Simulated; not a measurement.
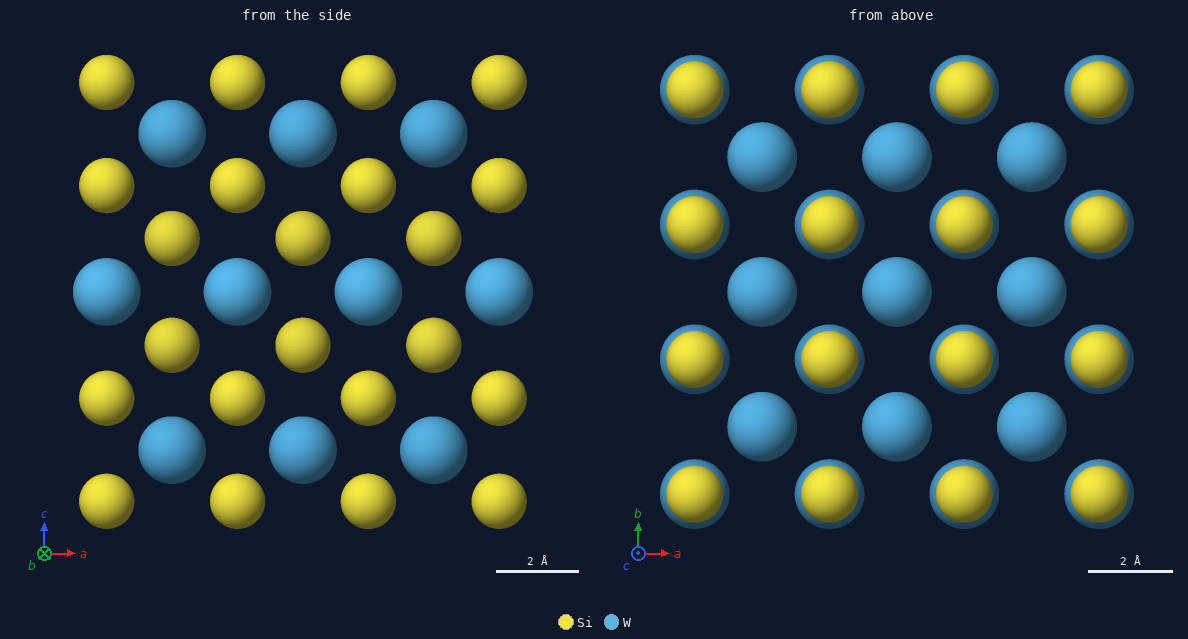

A spheres-only picture of a periodic slab, seen from the side and from above. The surface normal points up in side views; the vacuum is left out. 3×3 cells are drawn in the plane, with atoms at the edges repeated.

The cell holds 6 Si, 3 W. The slab was cut from bulk Si2W (I4/mmm).

**What do the upper and lower surfaces expose?**

The top face ends in Si, the bottom face in Si. The two faces are alike.

**How far does the slab extend along the normal?**

About 10 Å from the lowest to the highest atom.

**State the number of planes and their content from above.**

Nine planes: Si / W / Si / Si / W / Si / Si / W / Si.

**Name the surface by its Miller indices.**

(0 0 1).

Computational set-up: unnamed code, DFT PBE, scalar-relativistic, plane waves, PAW, a 420 eV plane-wave basis, an 11×11×1 sampling of the Brillouin zone, Gaussian smearing of 0.1 eV, no spin polarisation.

**State the work functions.**

4.48 eV on both faces.

Starting structure: a structure based on an entry of the Materials Project, from which, or from its relaxed cell, a slab was cut. The atoms were relaxed in a fixed cell with DFT PBE, scalar-relativistic, plane waves, PAW.

The PBE relaxation behind this (9 atoms in its input) needed 25 s (wall time) on 4 threads of Arm Neoverse V2, with a peak memory of 0.7 GiB. Launch command: `dft run input.yaml --threads 4 --pin off --max-ram 8192MiB --backend cpu --events-out ev --progress --plain --runs-dir out`. The host was shared, and the program was a development build.
